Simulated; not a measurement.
# TiO2 (Anatase): band gap by G0W0 on HSE06

Wanted: the fundamental gap of TiO2 (Anatase) with a many-body correction, and what it costs.

Calculated with an electronic-structure code; HSE06, then G0W0 on it, plane waves, PAW.

**The experiments to reproduce.**

- Gap 3.28 eV: optical band gap from diffuse reflectance, bare TiO2; UV-Vis diffuse reflectance spectroscopy; powder (undecorated commercial pigmentary anatase powder (Kronos 1077), primary particles about 130 nm) (“Nano-MnO2 Decoration of TiO2 Microparticles to Promote Gaseous Ethanol Visible Photoremoval”, 2018, pmc:6164255).

- Gap 3.18 ± 0.03 eV: direct optical gap from Kubelka-Munk plot; UV-Vis diffuse reflectance; 300 K; powder (“Effect of Ethylene Glycol: Citric Acid Molar Ratio and pH on the Morphology, Vibrational, Optical and Electronic Properties of TiO2 and CuO Powders Synthesized by Pechini Method”, 2022, pmc:9369947).

- Gap 3.3 eV: optical gap from Kubelka-Munk plot; UV-vis diffuse reflectance; powder (commercial anatase powder) (“Structure, light absorption properties and photocatalytic activity of carbon-containing titania nanocomposites synthesized via a facile sol–gel method”, 2022, pmc:9404286).

- Gap 3.98 eV: direct quasiparticle gap around Gamma; experiment quoted from earlier work; bulk crystal (anatase, value from earlier experiment) (quoted in “Giant exciton Mott density in anatase TiO2”, 2020, arxiv:2007.10051).

- Gap 3.17 eV: gap from valence band edge and flat band potential; valence-band XPS and Mott-Schottky plots; film (“Enhancement of Titania Photoanode Performance by Sandwiching Copper between Two Titania Layers”, 2020, pmc:7579609).

This is a selection; 13 further reports are not listed.

This is a report of a sequence of runs, with most program output left out.

In doubt: masses and optical values from hybrid runs of this build are listed as unsure (step 3), which bears on the screening that GW takes from such a start.

## Step 1: The starting structure

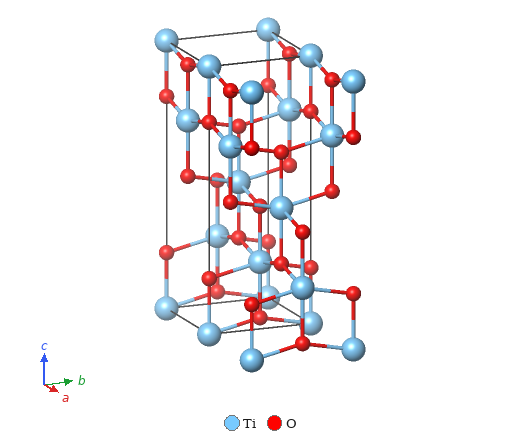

Start, viewed slightly off an axis; titanium blue, oxygen red. 2×1×1 cells are drawn. This picture shows the conventional cell, with its axes. Some periodic images of atoms are drawn too.

The cell and positions come from the Crystallography Open Database and are kept as given unless a step says otherwise. The default PAW set here is soft_1. Its files were made with PBE.

## Step 2: HSE06 levels on the mesh and at the corners of the zone

The screened hybrid is the usual rung above semilocal functionals: a quarter of exact exchange, cut off beyond a few ångström.

This step: DFT, HSE06, plane waves, PAW.

The input, input.yaml:

```yaml
crystal:
  lattice:
    - [-1.8921, 1.8921, 4.7573]
    - [1.8921, -1.8921, 4.7573]
    - [1.8921, 1.8921, -4.7573]
  atoms:
    - { symbol: Ti, position: [0.0, 0.0, 0.0] }
    - { symbol: Ti, position: [0.75, 0.25, 0.5] }
    - { symbol: O, position: [0.2081, 0.2081, 0.0] }
    - { symbol: O, position: [0.9581, 0.4581, 0.5] }
    - { symbol: O, position: [0.5419, 0.0419, 0.5] }
    - { symbol: O, position: [0.7919, 0.7919, 0.0] }
kpoints:
  mp_grid: { grid: [6, 6, 6] }
  band_path:
    path:
      - [0.0, 0.0, 0.0]
      - [0.0, 0.0, 0.5]
      - [0.25, 0.25, 0.25]
      - [0.0, 0.5, 0.0]
      - [0.5, 0.5, -0.5]
      - [0.28954641, 0.71045359, -0.28954641]
      - [-0.28954641, 0.28954641, 0.28954641]
      - [-0.07909283, 0.07909283, 0.5]
      - [0.0, 0.0, 0.45]
      - [0.25, 0.25, -0.25]
    npoints: 1
hamiltonian:
  xc: hse06
  pseudopotentials: { kind: paw, paw: { folder: "./paw" } }
scf:
  occupations: { method: fixed }
  n_extra_bands: 6
output:
  eigenvalues: true
  write_density: true
  write_potential: true
  elf: true
  volumetric_format: npy
```

Launch:

```bash
$ dft run input.yaml --threads 3 --pin off --max-ram 92160MiB --backend cuda --events-out ev --progress --plain --runs-dir out --devices 1 --max-vram 13GiB
```

The job ended after 60 s (1 × NVIDIA H100 80GB HBM3 (shared by 6 runs) with 3 threads of AMD EPYC 7R13 (Zen 3), shared host; peak memory 1.8 GiB; 65 s of CPU time).

Numbers from this step:

```
gap                     : 3.615 eV
valence top at          : k = (0.000, 0.000, 0.450)
conduction bottom at    : Γ
least direct gap        : 3.980 eV
exact-exchange fraction : 0.25
```

The gap is indirect, with the least direct gap 0.37 eV higher.

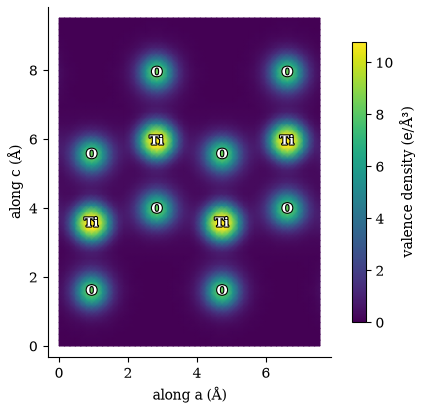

Valence density in the ac plane of the conventional cell at fractional y = 0.000, with atoms of Ti and O within 0.2 Å of it. It is the smooth field of the valence electrons, not physical close to the nuclei. The map starts off the cell's origin, so that atoms lie inside it.

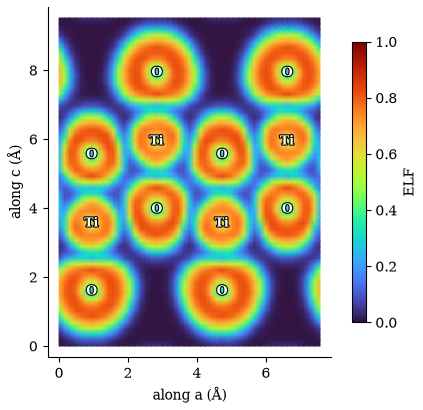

ELF in the ac plane of the conventional cell at fractional y = 0.000, with atoms of Ti and O within 0.2 Å of it. It is the smooth field of the valence electrons, not physical close to the nuclei. The map starts off the cell's origin, so that atoms lie inside it.

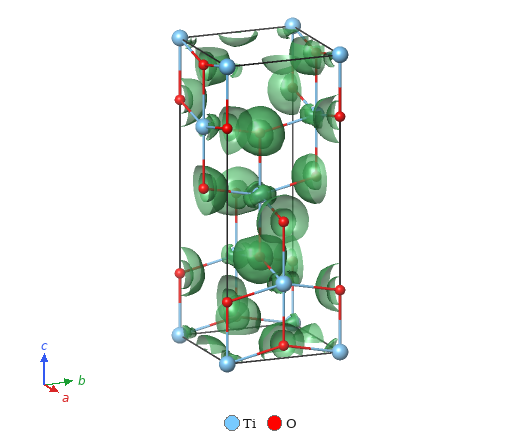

Surface of ELF = 0.75.

## Step 3: The quasiparticle correction

Now the one-shot GW correction: screening in the RPA, then the self-energy of the levels asked for.

This step: G0W0 on HSE06, plane waves, PAW.

input.yaml, the sections that differ from step 2:

```yaml
kpoints:
  mp_grid: { grid: [6, 6, 6] }
scf:
  occupations: { method: fixed }
gw:
  n_empty_bands: 539
  ecut_chi: 230.0
  qp_bands: [v2, c2]
  qp_kpoints: band_edges
  screening: { model: contour_deformation }
# crystal, hamiltonian: as in step 2
# output: removed
```

Run time: 5 min. Hardware: 1 × NVIDIA H100 80GB HBM3 (shared by 6 runs) with 3 threads; peak memory 3.6 GiB.

This step gave:

```
bands summed                                 : 563
RPA ε∞ on this mesh (eigenvalues)            : 4.408, 4.639, 4.639
plane waves in the screening matrix          : 559
q-points in the mesh                         : 216
G0W0 gap on the mesh                         : 4.059 eV
k of the valence top                         : 0, 0, -0.5
k of the conduction bottom                   : 0, 0, 0
starting gap on the mesh                     : 3.666 eV
Z at the valence top                         : 0.7521
Z at the conduction bottom                   : 0.7715
least direct G0W0 gap on the computed points : 4.413 eV
```

The gap on the mesh goes from 3.67 eV to 4.06 eV, a correction of +0.39 eV. Between the two edge states, bare exchange in place of the xc potential would open the gap by 10.64 eV, and correlation takes back 10.25 eV. The start differs from the 3.62 eV found before because this mesh misses an edge.

Limits: finite bands, cutoff and mesh. v1 is the top filled band, c1 the lowest empty one. The levels before and after the correction (eV, zero at the valence-band top of each column):

|  | conduction bottom | valence top |
| --- | --- | --- |
| HSE06 | 3.67 | 0.00 |
| G0W0 | 4.06 | 0.00 |

|  | level | occupation | energy (eV) |
| --- | --- | --- | --- |
| HSE06 | Γ v2-v1 | 2 | -0.450 |
| HSE06 | Γ c1 | 0 | 3.666 |
| HSE06 | Γ c2 | 0 | 4.531 |
| HSE06 | (0 0 -0.5) v2-v1 | 2 | 0.000 |
| HSE06 | (0 0 -0.5) c1-c2 | 0 | 5.066 |
| G0W0 | Γ v2-v1 | 2 | -0.476 |
| G0W0 | Γ c1 | 0 | 4.059 |
| G0W0 | Γ c2 | 0 | 4.938 |
| G0W0 | (0 0 -0.5) v2-v1 | 2 | 0.000 |
| G0W0 | (0 0 -0.5) c1-c2 | 0 | 5.478 |

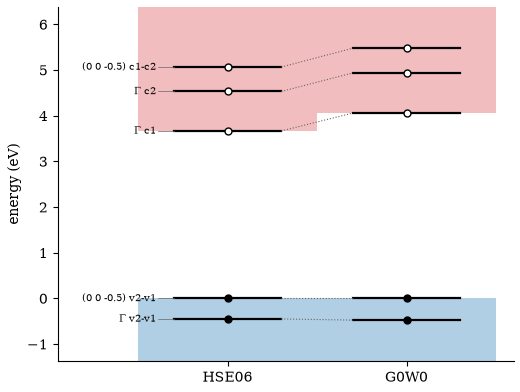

Levels before and after the correction. Shaded: valence and conduction bands. Filled marks are occupied levels, open marks empty ones.

Mean over the mesh in bins of 0.25 1/Å. Table of static inverse dielectric function, diagonal by length of q+G:

| length of q+G (Å⁻¹) | static inverse dielectric function, diagonal |
| --- | --- |
| 0.28 | 0.239 |
| 0.76 | 0.326 |
| 1.49 | 0.517 |
| 2.01 | 0.638 |
| 2.50 | 0.727 |
| 3.25 | 0.819 |
| 3.75 | 0.860 |
| 4.25 | 0.889 |
| 4.75 | 0.913 |
| 5.50 | 0.940 |
| 6.00 | 0.954 |
| 6.50 | 0.965 |
| 7.25 | 0.978 |
| 7.70 | 0.984 |

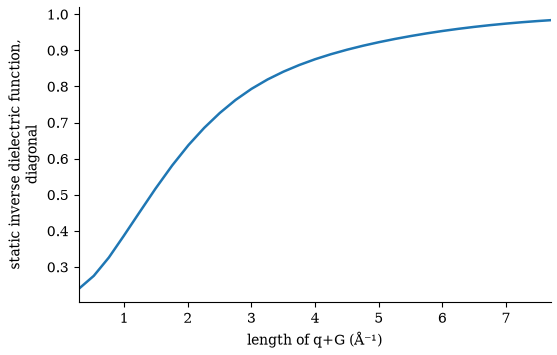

Static inverse dielectric function, diagonal against length of q+G.

How the two edges are built up, in eV (the quasiparticle level is the starting level plus Σx plus Σc less Vxc):

| run | edge | start | Σx | Σc | Vxc | Z | QP |
| --- | --- | --- | --- | --- | --- | --- | --- |
| G0W0 | valence top | 6.21 | -25.94 | 4.01 | -22.01 | 0.75 | 6.30 |
| G0W0 | conduction bottom | 9.88 | -12.40 | -6.24 | -19.12 | 0.77 | 10.36 |

For a hybrid start, Vxc holds its share of exact exchange.

The mesh misses an edge: the HSE06 gap is 3.67 eV on it and 3.62 eV over the chosen points and its own mesh together. Taking the shift of +0.39 eV as rigid gives 4.01 eV for the zone.

## Step 4: Outcome

```json
{
 "HSE06 gap": "3.62 eV, indirect",
 "G0W0 gap on the mesh": "4.06 eV, from k = (0.000, 0.000, -0.500) to k = Γ",
 "G0W0 gap over the zone (rigid shift)": "4.01 eV",
 "GW settings": "6×6×6 mesh, 539 empty bands, screening to 230 eV",
 "known limits": "not at the basis limit"
}
```

What this shows: G0W0 changes the gap by +0.39 eV, from 3.67 eV to 4.06 eV on the mesh: the valence edge shifts by +0.09 eV and the conduction edge by +0.48 eV on the run's own scale. Z is 0.75 and 0.77 at the edges, as usual for well-defined quasiparticles. The GW step took 5 min, about 5.0 times the 60 s of the HSE06 step. Bands and cutoff are finite, so the gap is not at the basis limit. The miss can reach some tenths of an eV and take either sign; the mesh is an error of its own. Against experiment, by G0W0@HSE06: the gap of 4.01 eV lies +0.73 eV from the measured 3.28 eV (optical, 2018); the direct gap of 4.41 eV lies +1.23 eV from the measured 3.18 ± 0.03 eV (direct, 300 K, 2022); the gap of 4.01 eV lies +0.71 eV from the measured 3.3 eV (optical, 2022); the direct gap of 4.41 eV lies +0.43 eV from the measured 3.98 eV (electronic, quoted 2020); the gap of 4.01 eV lies +0.84 eV from the measured 3.17 eV (kind not stated, 2020). An exciton line or allowed optical edge lies below the quasiparticle gap by the binding energy; a forbidden edge can push the onset above it. The calculation has static nuclei and no excitons; a measured gap holds zero-point and thermal motion, which mostly lowers it. A miss this large is more than these effects usually give: tightly bound excitons can cover part of it, absorption edges can read low, one-shot GW can overshoot, and the runs shown don't tell these apart.

[Paths, hosts, dates, memory and timing lines, banners, echoed tables and standing remarks are left out of the program output.]

[Logs are printed without paths, hosts, clocks, repeated set-up lines and the standing remarks that a program may print on its own settings, such as how far it seeks lower states.]

[Runs of the session that timed out or met a known fault of the program may be left out.]

[Cells called generated may have been cut or substituted from an entry of the Crystallography Open Database or the Materials Project.]

[Hosts, paths, dates, database ids (printed as entryN), source tags and the programs' standing remarks are cut or masked in the printed files.]
